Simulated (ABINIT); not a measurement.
Au2S (Pn-3m), treated twice.

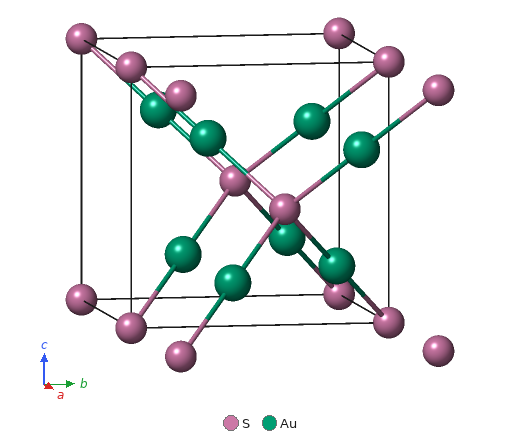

The structure (sulfur pink, gold teal). Bonds to atoms that aren't drawn are left out. 2×1×1 cells are drawn. Some periodic images of atoms are drawn too.

Symmetry: Pn-3m, No. 224, cubic system. The conventional cell has a = 5.274 Å, b = 5.274 Å, c = 5.274 Å, α = 90.00°, β = 90.00°, γ = 90.00°. Nearest to S lie 4 Au at 2.28 Å. Nearest to Au lie 2 S at 2.28 Å. Farther neighbours and most contacts between anions are not listed.

```yaml
crystal:
  lattice:
    - [5.27398, 0.00000, 0.00000]
    - [0.00000, 5.27398, 0.00000]
    - [0.00000, 0.00000, 5.27398]
  atoms:
    - { symbol: S, position: [0.00000, 0.00000, 0.00000] }
    - { symbol: S, position: [0.50000, 0.50000, 0.50000] }
    - { symbol: Au, position: [0.25000, 0.25000, 0.75000] }
    - { symbol: Au, position: [0.75000, 0.25000, 0.25000] }
    - { symbol: Au, position: [0.25000, 0.75000, 0.25000] }
    - { symbol: Au, position: [0.75000, 0.75000, 0.75000] }
```

The cell and positions are those that the Materials Project relaxed with its own functionals (PBE, PBE+U or r2SCAN), kept fixed. Spin-orbit coupling is left out unless a run names it.

The first (ABINIT, G0W0 on LDA, norm-conserving files, 2×2×2 mesh, 222 bands, screening to 130.6 eV, Godby-Needs plasmon pole) moved the gap on the mesh from 1.99 eV to 2.51 eV.

What gap does the second give (ABINIT, evGW0 on LDA, norm-conserving files, 2×2×2 mesh, 222 bands, screening to 130.6 eV, Godby-Needs plasmon pole, carried to self-consistency)?

2.58 eV, that is +0.07 eV from the first. Updating the levels in G widens the gap a little.

The 2×2×2 mesh is coarse for this cell, which bears on the long-range parts of exchange and screening.

A d shell, filled or nearly so, lies near the gap. One-shot GW converges very slowly in bands there, not always from below, and on a semilocal start the gap tends to come out low; starts rich in exact exchange can overshoot instead.

Measured cost of this study's runs, whether or not they are used above (ABINIT, LDA, Au2S, 6 atoms, cutoff 28 Ha), on shared hosts:

| run | k-mesh | bands | screening cutoff | frequencies | hardware | runs | wall time |
| --- | --- | --- | --- | --- | --- | --- | --- |
| SCF | 4×4×4 | – | – | – | 8 MPI ranks of Intel Xeon Platinum 8488C (Sapphire Rapids) | 1 | 29 s |
| states at fixed density | 2×2×2 | 244 | – | – | 4 MPI ranks × 2 threads of Intel Xeon Platinum 8488C (Sapphire Rapids) | 1 | 61 s |
| screening | 2×2×2 | 222 | 4.8 Ha | plasmon pole | 8 MPI ranks of Intel Xeon Platinum 8488C (Sapphire Rapids) | 1 | 47 s |
| G0W0 self-energy | 2×2×2 | 222 | 4.8 Ha | plasmon pole | 8 MPI ranks of Intel Xeon Platinum 8488C (Sapphire Rapids) | 1 | 7.1 s |
| evGW0 self-energy, one cycle | 2×2×2 | 222 | 4.8 Ha | plasmon pole | 8 MPI ranks of Intel Xeon Platinum 8488C (Sapphire Rapids) | 3 | 3.2 to 3.3 min each |

Each time is that of one step. Some steps read the files of earlier runs, which need not all be listed here.

[Paths, hosts, dates, memory and timing lines, banners, echoed tables and standing remarks are left out of the program output.]

[Logs are printed without paths, hosts, clocks, repeated set-up lines and the standing remarks that a program may print on its own settings, such as how far it seeks lower states.]

[Runs of the session that timed out or met a known fault of the program may be left out.]

[Hosts, paths, dates, database ids (printed as entryN), source tags and the programs' standing remarks are cut or masked in the printed files.]

[G0W0 gaps are taken among the corrected bands and points alone; a level outside them can change the order at an edge.]

[Where the unnamed code stands beside ABINIT at settings called matched, ABINIT's density can come from a denser mesh and the files from another edition; pairs whose starting gaps differed by over 0.03 eV were left out, so agreement reads better than it is.]
